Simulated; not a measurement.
# Which axis? Three views of CaPd₂Ge₂

CaPd₂Ge₂ (space group I4/mmm, No. 139); a = 4.276 Å and c = 10.067 Å. The picture shows the structure after relaxing cell and atoms with PBEsol.

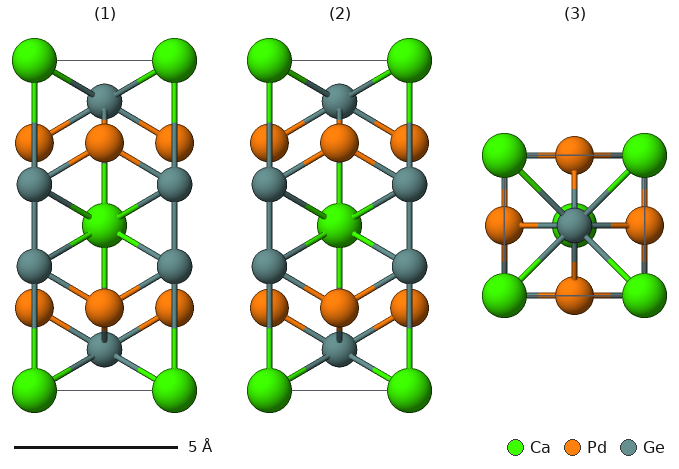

**Which panel looks down c?** Panel (3). Down c the outline of a tetragonal cell is a square, 4.28 Å on a side. The other two show rectangles of 4.28 by 10.07 Å.

Atoms that lie behind one another merge in such a view: the 27 balls drawn show at 17 places down a, 17 places down b and 9 places down c.

The run (cell relaxation, PBEsol, CaGe2Pd2, 5 atoms, k-mesh 10×10×10, cutoff 420 eV) took 15 s on 8 threads of Arm Neoverse V1, shared host.
